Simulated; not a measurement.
# Li2Si2O5 (Ccc2): the host for defect calculations, part 2 of 3

Aim: the runs on the perfect crystal Li2Si2O5 (Ccc2) that a defect calculation needs first.

Plane-wave PAW DFT, LDA; relaxation of the host's cell and atoms (the session's first sound run).

So far: The structure; Host cell relaxation; Primitive cell on a dense mesh.

### Step 4. Self-consistent run

This step: plane-wave PAW DFT, LDA; single point of the defect-free supercell, a test of its k-points.

System of this step: Li2Si2O5 (Ccc2). The cell holds 72 atoms: 16 Li, 16 Si and 40 O. Its edges and angles: a = 9.450 Å, b = 11.469 Å, c = 7.798 Å, α = 111.6°, β = 90.0°, γ = 90.0°.

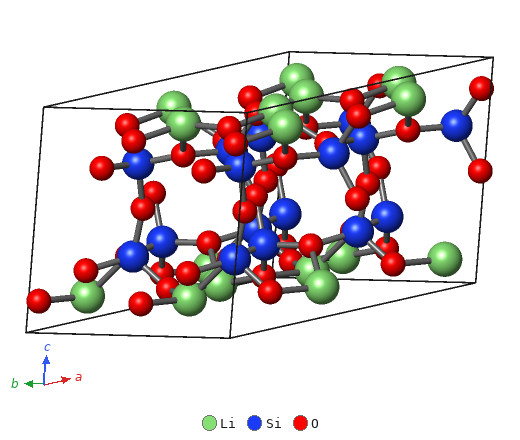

The cell of this step (lithium green, silicon blue, oxygen red). Some periodic images of atoms are drawn too.

The input, pristine.sampling/input.yaml:

```yaml
crystal:
  lattice:
    - [0.0, 0.0, 9.4501127542]
    - [-11.4688071595, 0.0, 0.0]
    - [2.8672017899, -7.2513200368, 0.0]
  atoms:
    - { symbol: Li, position: [0.2022969629, 0.0473359356, 0.886336989] }
    - { symbol: Li, position: [0.4522969629, 0.1041674411, 0.113663011] }
    - { symbol: Li, position: [0.4522969629, 0.3958325589, 0.886336989] }
    - { symbol: Li, position: [0.2022969629, 0.4526640644, 0.113663011] }
    - { symbol: Si, position: [0.4527658838, 0.0980383698, 0.7057411357] }
    - { symbol: Si, position: [0.4527658838, 0.4019616302, 0.2942588643] }
    - { symbol: Si, position: [0.2027658837, 0.2548321981, 0.7057411357] }
    - { symbol: Si, position: [0.2027658837, 0.2451678019, 0.2942588643] }
    - { symbol: O, position: [0.2522161072, 0.3815550008, 0.8595060241] }
    - { symbol: O, position: [0.0022161072, 0.4518019888, 0.1404939759] }
    - { symbol: O, position: [0.2328221634, 0.25, 0.5] }
    - { symbol: O, position: [0.2522161072, 0.1184449992, 0.1404939759] }
    - { symbol: O, position: [0.4828221634, 0.0, 0.5] }
    - { symbol: O, position: [0.0331436344, 0.2693377124, 0.2726119589] }
    - { symbol: O, position: [0.2831436344, 0.133031733, 0.7273880411] }
    - { symbol: O, position: [0.2831436344, 0.366968267, 0.2726119589] }
    - { symbol: O, position: [0.0331436344, 0.2306622876, 0.7273880411] }
    - { symbol: O, position: [0.0022161072, 0.0481980112, 0.8595060241] }
    - { symbol: Li, position: [0.2022969629, 0.5473359356, 0.886336989] }
    - { symbol: Li, position: [0.4522969629, 0.6041674411, 0.113663011] }
    - { symbol: Li, position: [0.4522969629, 0.8958325589, 0.886336989] }
    - { symbol: Li, position: [0.2022969629, 0.9526640644, 0.113663011] }
    - { symbol: Si, position: [0.4527658838, 0.5980383698, 0.7057411357] }
    - { symbol: Si, position: [0.4527658838, 0.9019616302, 0.2942588643] }
    - { symbol: Si, position: [0.2027658837, 0.7548321981, 0.7057411357] }
    - { symbol: Si, position: [0.2027658837, 0.7451678019, 0.2942588643] }
    - { symbol: O, position: [0.2522161072, 0.8815550008, 0.8595060241] }
    - { symbol: O, position: [0.0022161072, 0.9518019888, 0.1404939759] }
    - { symbol: O, position: [0.2328221634, 0.75, 0.5] }
    - { symbol: O, position: [0.2522161072, 0.6184449992, 0.1404939759] }
    - { symbol: O, position: [0.4828221634, 0.5, 0.5] }
    - { symbol: O, position: [0.0331436344, 0.7693377124, 0.2726119589] }
    - { symbol: O, position: [0.2831436344, 0.633031733, 0.7273880411] }
    - { symbol: O, position: [0.2831436344, 0.866968267, 0.2726119589] }
    - { symbol: O, position: [0.0331436344, 0.7306622876, 0.7273880411] }
    - { symbol: O, position: [0.0022161072, 0.5481980112, 0.8595060241] }
    - { symbol: Li, position: [0.7022969629, 0.0473359356, 0.886336989] }
    - { symbol: Li, position: [0.9522969629, 0.1041674411, 0.113663011] }
    - { symbol: Li, position: [0.9522969629, 0.3958325589, 0.886336989] }
    - { symbol: Li, position: [0.7022969629, 0.4526640644, 0.113663011] }
    - { symbol: Si, position: [0.9527658838, 0.0980383698, 0.7057411357] }
    - { symbol: Si, position: [0.9527658838, 0.4019616302, 0.2942588643] }
    - { symbol: Si, position: [0.7027658837, 0.2548321981, 0.7057411357] }
    - { symbol: Si, position: [0.7027658837, 0.2451678019, 0.2942588643] }
    - { symbol: O, position: [0.7522161072, 0.3815550008, 0.8595060241] }
    - { symbol: O, position: [0.5022161072, 0.4518019888, 0.1404939759] }
    - { symbol: O, position: [0.7328221635, 0.25, 0.5] }
    - { symbol: O, position: [0.7522161072, 0.1184449992, 0.1404939759] }
    - { symbol: O, position: [0.9828221634, 0.0, 0.5] }
    - { symbol: O, position: [0.5331436344, 0.2693377124, 0.2726119589] }
    - { symbol: O, position: [0.7831436344, 0.133031733, 0.7273880411] }
    - { symbol: O, position: [0.7831436344, 0.366968267, 0.2726119589] }
    - { symbol: O, position: [0.5331436344, 0.2306622876, 0.7273880411] }
    - { symbol: O, position: [0.5022161072, 0.0481980112, 0.8595060241] }
    - { symbol: Li, position: [0.7022969629, 0.5473359356, 0.886336989] }
    - { symbol: Li, position: [0.9522969629, 0.6041674411, 0.113663011] }
    - { symbol: Li, position: [0.9522969629, 0.8958325589, 0.886336989] }
    - { symbol: Li, position: [0.7022969629, 0.9526640644, 0.113663011] }
    - { symbol: Si, position: [0.9527658838, 0.5980383698, 0.7057411357] }
    - { symbol: Si, position: [0.9527658838, 0.9019616302, 0.2942588643] }
    - { symbol: Si, position: [0.7027658837, 0.7548321981, 0.7057411357] }
    - { symbol: Si, position: [0.7027658837, 0.7451678019, 0.2942588643] }
    - { symbol: O, position: [0.7522161072, 0.8815550008, 0.8595060241] }
    - { symbol: O, position: [0.5022161072, 0.9518019888, 0.1404939759] }
    - { symbol: O, position: [0.7328221635, 0.75, 0.5] }
    - { symbol: O, position: [0.7522161072, 0.6184449992, 0.1404939759] }
    - { symbol: O, position: [0.9828221634, 0.5, 0.5] }
    - { symbol: O, position: [0.5331436344, 0.7693377124, 0.2726119589] }
    - { symbol: O, position: [0.7831436344, 0.633031733, 0.7273880411] }
    - { symbol: O, position: [0.7831436344, 0.866968267, 0.2726119589] }
    - { symbol: O, position: [0.5331436344, 0.7306622876, 0.7273880411] }
    - { symbol: O, position: [0.5022161072, 0.5481980112, 0.8595060241] }
basis:
  ecutwfc: 420
  xc_grid: 2
hamiltonian:
  xc: lda
kpoints:
  mp_grid: { grid: [1, 1, 1] }
scf:
  occupations: { method: fermi_dirac, width: 0.01 }
  max_iter: 80
```

Launch:

```console
dft run input.yaml --threads 4 --pin off --max-ram 7536MiB --backend cpu --events-out ev --progress --plain --runs-dir out
```

Numbers of over 12 decimals in the logs are rounded to 6 here.

Output:

```text
[...]
Crystal: 72 atoms, lattice volume = 785.909 Å³
Basis set: ecut = 420 eV, 15371 PW (Γ), exchange–correlation on 128×160×108 points (8 copies of the dense FFT grid, shifted against one another)
Bands: 248, of which v1, the nominal top of the filled ones, is band 176 counted from 1 (175 counted from 0)
Symmetry: 8 space group operations
[...]
k-points: 1
[...]
SCF iter   1: F=—  HF=-35270.135783 eV  |F-HF|=—  |Δ(HF+E_count)|=         —  Δρ=1.40e-2  dr2=1.35e0  ethr=1.77e-3  ⟨swp⟩=6.0  Hψ=1106  notcnv=0  defer=26
[...]
SCF iter   8: F=-35269.665490 eV  HF=-35269.665490 eV  |F-HF|=2.11e-7  |Δ(HF+E_count)|=   7.93e-8  Δρ=6.90e-6  dr2=2.82e-7  ethr=2.23e-10  ⟨swp⟩=3.0  Hψ=497  notcnv=0
SCF 1 converged in 8 iterations: F = -35269.665490 eV  dr2 = 2.82e-7
[...]
SCF converged after 8 iterations
Free energy (F): -35269.665490 eV
[...]
Internal energy: -35269.665490 eV  (E = F + TS)
E sigma→0 (E₀):  -35269.665490 eV
Fermi energy:    5.286814 eV
[...]
```

Wall time 2.9 s (4 threads of Intel Xeon Platinum 8488C (Sapphire Rapids), shared host); peak memory 0.86 GiB.

Numbers from this step:

| Quantity | Value |
| --- | --- |
| energy over dense mesh | 0.002229 eV/atom |

### Step 5. Defect free supercell relaxed from its symmetric sites

This cell, the one that will hold the defects, is built from the relaxed host. Its coarser k-points can move the atoms a little, so it is relaxed from the symmetric sites, as the reference for the test of stability.

This step: plane-wave PAW DFT, LDA; relaxation of the defect-free supercell from its symmetric sites.

pristine.symmetric/input.yaml, as its differences from pristine.sampling/input.yaml of step 4:

```diff
@@ -88 +88,12 @@
   max_iter: 80
+output:
+  forces: true
+relax:
+  f_tol: 0.01
+  max_steps: 60
+  escape_saddle: false
+checkpoint:
+  write: "../pristine.symmetric.run"
+  compress: false
+  write_wavefunctions: false
+  write_every: 100000
```

Output:

```text
[...]
Crystal: 72 atoms, lattice volume = 785.909 Å³
Basis set: ecut = 420 eV, 15371 PW (Γ), exchange–correlation on 128×160×108 points (8 copies of the dense FFT grid, shifted against one another)
Bands: 248, of which v1, the nominal top of the filled ones, is band 176 counted from 1 (175 counted from 0)
Symmetry: 8 space group operations
[...]
k-points: 1
[...]
SCF iter   1: F=—  HF=-35270.135784 eV  |F-HF|=—  |Δ(HF+E_count)|=         —  Δρ=1.40e-2  dr2=1.35e0  ethr=1.77e-3  ⟨swp⟩=6.0  Hψ=1106  notcnv=0  defer=26
[...]
SCF iter   7: F=-35269.665490 eV  HF=-35269.665490 eV  |F-HF|=3.17e-7  |Δ(HF+E_count)|=   6.91e-6  Δρ=1.08e-5  dr2=8.43e-7  ethr=7.10e-10  ⟨swp⟩=4.0  Hψ=700  notcnv=0
SCF 1 converged in 7 iterations: F = -35269.665490 eV  dr2 = 8.43e-7
[...]
relax step   1: F+E_penalty+E_count = -35269.66548964 eV  Δ(F+E_penalty+E_count) = +0.000e0 eV  max|allowed force component| = 7.074e-2 eV/Å  Δτ_max = 0.0000 Å  (7 SCF iters, dr2 threshold 2.50e-6 eV, accepted)
[...]
relax step   2: F+E_penalty+E_count = -35269.66695445 eV  Δ(F+E_penalty+E_count) = -1.465e-3 eV  max|allowed force component| = 4.707e-2 eV/Å  Δτ_max = 0.0034 Å  (5 SCF iters, dr2 threshold 3.13e-7 eV, accepted)
relax step   3: F+E_penalty+E_count = -35269.66905649 eV  Δ(F+E_penalty+E_count) = -2.102e-3 eV  max|allowed force component| = 1.569e-2 eV/Å  Δτ_max = 0.0105 Å  (6 SCF iters, dr2 threshold 1.38e-7 eV, accepted)
relax step   4: F+E_penalty+E_count = -35269.66921927 eV  Δ(F+E_penalty+E_count) = -1.628e-4 eV  max|allowed force component| = 1.194e-2 eV/Å  Δτ_max = 0.0021 Å  (5 SCF iters, accepted)
SCF iter   1: F=—  HF=-35269.668487 eV  |F-HF|=—  |Δ(HF+E_count)|=         —  Δρ=1.29e-4  dr2=9.63e-5  ethr=2.87e-7  ⟨swp⟩=2.0  Hψ=460  notcnv=0  defer=66
[...]
SCF iter   5: F=-35269.669364 eV  HF=-35269.669364 eV  |F-HF|=1.75e-8  |Δ(HF+E_count)|=   1.20e-8  Δρ=2.05e-6  dr2=2.66e-8  ethr=2.84e-11  ⟨swp⟩=4.0  Hψ=650  notcnv=0
SCF 5 converged in 5 iterations: F = -35269.669364 eV  dr2 = 2.66e-8
relax step   5: F+E_penalty+E_count = -35269.66936365 eV  Δ(F+E_penalty+E_count) = -1.444e-4 eV  max|allowed force component| = 6.879e-3 eV/Å  Δτ_max = 0.0019 Å  (5 SCF iters, accepted)
SCF converged after 5 iterations
Free energy (F): -35269.669364 eV
[...]
Internal energy: -35269.669364 eV  (E = F + TS)
E sigma→0 (E₀):  -35269.669364 eV
Fermi energy:    5.286960 eV
[...]
--- Forces (eV/Å), atoms counted from 1 ---
  atom   1  Li    -0.00139896    -0.00058747    -0.00057183
  atom   2  Li    -0.00254983     0.00021285     0.00090285
  atom   3  Li     0.00254983    -0.00021285     0.00090285
  atom   4  Li     0.00139896     0.00058747    -0.00057183
  atom   5  Si    -0.00422840     0.00157697     0.00308149
  atom   6  Si     0.00422840    -0.00157697     0.00308149
  atom   7  Si     0.00131919     0.00055132    -0.00370823
  atom   8  Si    -0.00131919    -0.00055132    -0.00370823
  atom   9  O     -0.00020787    -0.00147538     0.00041951
  atom  10  O     -0.00513619     0.00249765     0.00008194
  atom  11  O      0.00000000    -0.00000000     0.00687857
  atom  12  O      0.00020787     0.00147538     0.00041951
  atom  13  O     -0.00000000     0.00000000    -0.00476850
  atom  14  O      0.00032200    -0.00027547    -0.00079241
  atom  15  O     -0.00109959    -0.00283146    -0.00046875
  atom  16  O      0.00109959     0.00283146    -0.00046875
  atom  17  O     -0.00032200     0.00027547    -0.00079241
  atom  18  O      0.00513619    -0.00249765     0.00008194
  atom  19  Li    -0.00139896    -0.00058747    -0.00057183
  atom  20  Li    -0.00254983     0.00021285     0.00090285
  atom  21  Li     0.00254983    -0.00021285     0.00090285
  atom  22  Li     0.00139896     0.00058747    -0.00057183
  atom  23  Si    -0.00422840     0.00157697     0.00308149
  atom  24  Si     0.00422840    -0.00157697     0.00308149
  atom  25  Si     0.00131919     0.00055132    -0.00370823
  atom  26  Si    -0.00131919    -0.00055132    -0.00370823
  atom  27  O     -0.00020787    -0.00147538     0.00041951
  atom  28  O     -0.00513619     0.00249765     0.00008194
  atom  29  O      0.00000000    -0.00000000     0.00687857
  atom  30  O      0.00020787     0.00147538     0.00041951
  atom  31  O     -0.00000000     0.00000000    -0.00476850
  atom  32  O      0.00032200    -0.00027547    -0.00079241
  atom  33  O     -0.00109959    -0.00283146    -0.00046875
  atom  34  O      0.00109959     0.00283146    -0.00046875
  atom  35  O     -0.00032200     0.00027547    -0.00079241
  atom  36  O      0.00513619    -0.00249765     0.00008194
  atom  37  Li    -0.00139896    -0.00058747    -0.00057183
  atom  38  Li    -0.00254983     0.00021285     0.00090285
  atom  39  Li     0.00254983    -0.00021285     0.00090285
  atom  40  Li     0.00139896     0.00058747    -0.00057183
[...]
atom  61  Si     0.00131919     0.00055132    -0.00370823
  atom  62  Si    -0.00131919    -0.00055132    -0.00370823
  atom  63  O     -0.00020787    -0.00147538     0.00041951
  atom  64  O     -0.00513619     0.00249765     0.00008194
  atom  65  O      0.00000000    -0.00000000     0.00687857
  atom  66  O      0.00020787     0.00147538     0.00041951
  atom  67  O     -0.00000000     0.00000000    -0.00476850
  atom  68  O      0.00032200    -0.00027547    -0.00079241
  atom  69  O     -0.00109959    -0.00283146    -0.00046875
  atom  70  O      0.00109959     0.00283146    -0.00046875
  atom  71  O     -0.00032200     0.00027547    -0.00079241
  atom  72  O      0.00513619    -0.00249765     0.00008194
  max |Σ_I F_I| component: 3.26e-6 eV/Å
--- Relaxed structure (5 steps of the walk, 5 accepted, 0 SCFs on fresh bases) ---
  F+E_penalty+E_count = -35269.66936365 eV   max|allowed force component| = 6.879e-3 eV/Å
  atoms:
    - { symbol: Li, position: [0.202329, 0.047778, 0.886744] }
    - { symbol: Li, position: [0.452258, 0.103942, 0.114209] }
    - { symbol: Li, position: [0.452258, 0.396058, 0.885791] }
    - { symbol: Li, position: [0.202329, 0.452222, 0.113256] }
    - { symbol: Si, position: [0.452733, 0.098369, 0.705776] }
    - { symbol: Si, position: [0.452733, 0.401631, 0.294224] }
    - { symbol: Si, position: [0.202856, 0.254986, 0.705627] }
    - { symbol: Si, position: [0.202856, 0.245014, 0.294373] }
    - { symbol: O, position: [0.252113, 0.381850, 0.859199] }
    - { symbol: O, position: [0.002381, 0.450430, 0.139531] }
    - { symbol: O, position: [0.233413, 0.25, 0.5] }
    - { symbol: O, position: [0.252113, 0.118150, 0.140801] }
    - { symbol: O, position: [0.482012, 2.7755575615628914e-17, 0.5] }
    - { symbol: O, position: [0.033171, 0.269227, 0.273606] }
    - { symbol: O, position: [0.283114, 0.133249, 0.727611] }
    - { symbol: O, position: [0.283114, 0.366751, 0.272389] }
    - { symbol: O, position: [0.033171, 0.230773, 0.726394] }
    - { symbol: O, position: [0.002381, 0.049570, 0.860469] }
    - { symbol: Li, position: [0.202329, 0.547778, 0.886744] }
    - { symbol: Li, position: [0.452258, 0.603942, 0.114209] }
    - { symbol: Li, position: [0.452258, 0.896058, 0.885791] }
    - { symbol: Li, position: [0.202329, 0.952222, 0.113256] }
    - { symbol: Si, position: [0.452733, 0.598369, 0.705776] }
    - { symbol: Si, position: [0.452733, 0.901631, 0.294224] }
    - { symbol: Si, position: [0.202856, 0.754986, 0.705627] }
    - { symbol: Si, position: [0.202856, 0.745014, 0.294373] }
    - { symbol: O, position: [0.252113, 0.881850, 0.859199] }
    - { symbol: O, position: [0.002381, 0.950430, 0.139531] }
    - { symbol: O, position: [0.233413, 0.750000, 0.5] }
    - { symbol: O, position: [0.252113, 0.618150, 0.140801] }
    - { symbol: O, position: [0.482012, 0.500000, 0.5] }
    - { symbol: O, position: [0.033171, 0.769227, 0.273606] }
    - { symbol: O, position: [0.283114, 0.633249, 0.727611] }
    - { symbol: O, position: [0.283114, 0.866751, 0.272389] }
    - { symbol: O, position: [0.033171, 0.730773, 0.726394] }
    - { symbol: O, position: [0.002381, 0.549570, 0.860469] }
    - { symbol: Li, position: [0.702329, 0.047778, 0.886744] }
    - { symbol: Li, position: [0.952258, 0.103942, 0.114209] }
    - { symbol: Li, position: [0.952258, 0.396058, 0.885791] }
    - { symbol: Li, position: [0.702329, 0.452222, 0.113256] }
    - { symbol: Si, position: [0.952733, 0.098369, 0.705776] }
    - { symbol: Si, position: [0.952733, 0.401631, 0.294224] }
    - { symbol: Si, position: [0.702856, 0.254986, 0.705627] }
    - { symbol: Si, position: [0.702856, 0.245014, 0.294373] }
    - { symbol: O, position: [0.752113, 0.381850, 0.859199] }
    - { symbol: O, position: [0.502381, 0.450430, 0.139531] }
    - { symbol: O, position: [0.733413, 0.25, 0.5] }
    - { symbol: O, position: [0.752113, 0.118150, 0.140801] }
    - { symbol: O, position: [0.982012, 2.7755575615628914e-17, 0.5] }
    - { symbol: O, position: [0.533171, 0.269227, 0.273606] }
    - { symbol: O, position: [0.783114, 0.133249, 0.727611] }
    - { symbol: O, position: [0.783114, 0.366751, 0.272389] }
    - { symbol: O, position: [0.533171, 0.230773, 0.726394] }
    - { symbol: O, position: [0.502381, 0.049570, 0.860469] }
    - { symbol: Li, position: [0.702329, 0.547778, 0.886744] }
    - { symbol: Li, position: [0.952258, 0.603942, 0.114209] }
    - { symbol: Li, position: [0.952258, 0.896058, 0.885791] }
    - { symbol: Li, position: [0.702329, 0.952222, 0.113256] }
    - { symbol: Si, position: [0.952733, 0.598369, 0.705776] }
    - { symbol: Si, position: [0.952733, 0.901631, 0.294224] }
    - { symbol: Si, position: [0.702856, 0.754986, 0.705627] }
    - { symbol: Si, position: [0.702856, 0.745014, 0.294373] }
    - { symbol: O, position: [0.752113, 0.881850, 0.859199] }
    - { symbol: O, position: [0.502381, 0.950430, 0.139531] }
    - { symbol: O, position: [0.733413, 0.750000, 0.5] }
    - { symbol: O, position: [0.752113, 0.618150, 0.140801] }
    - { symbol: O, position: [0.982012, 0.500000, 0.5] }
    - { symbol: O, position: [0.533171, 0.769227, 0.273606] }
    - { symbol: O, position: [0.783114, 0.633249, 0.727611] }
    - { symbol: O, position: [0.783114, 0.866751, 0.272389] }
    - { symbol: O, position: [0.533171, 0.730773, 0.726394] }
    - { symbol: O, position: [0.502381, 0.549570, 0.860469] }
```

Elapsed: 12 s, on 4 threads; peak memory 0.89 GiB.

The steps of the relaxation:

```
step  energy less that of the first step (eV)  largest force component (eV/Å)
   1                                   0.0000                          0.0707
   2                                  -0.0015                          0.0471
   3                                  -0.0036                          0.0157
   4                                  -0.0037                          0.0119
   5                                  -0.0039                          0.0069
```

The run keeps the 8 symmetry operations that it works with, so distortions that break them were not tested.

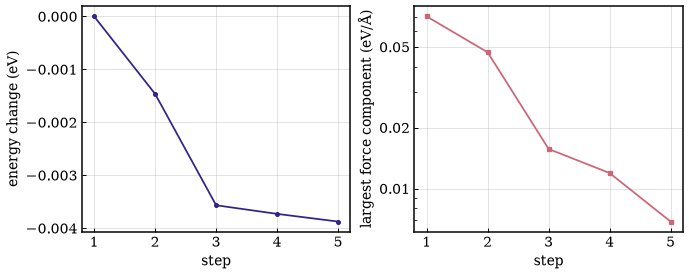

Energy and largest force along the relaxation.

The atoms that moved most (Å):

```
atom      dx      dy     dz  length
 O64   0.013   0.007  0.002   0.015
 O72  -0.013  -0.007  0.002   0.015
 O28   0.013   0.007  0.002   0.015
 O36  -0.013  -0.007  0.002   0.015
 O54  -0.013  -0.007  0.002   0.015
 O18  -0.013  -0.007  0.002   0.015
 O46   0.013   0.007  0.002   0.015
 O10   0.013   0.007  0.002   0.015
```

First to last step the energy falls by 0.004 eV; the largest move, 0.015 Å, is that of O64 and 7 other atoms alike.

[end of part 2 of 3]

[Logs are printed without paths, hosts, clocks, repeated set-up lines and the standing remarks that a program may print on its own settings, such as how far it seeks lower states.]

[Hosts, paths, dates, database ids (printed as entryN), source tags and the programs' standing remarks are cut or masked in the printed files.]

[Runs of the host that timed out are not shown.]

[For some hosts the program warned that the k-mesh of the response run may be too coarse for force constants and the static dielectric constant; such warnings are not always shown.]
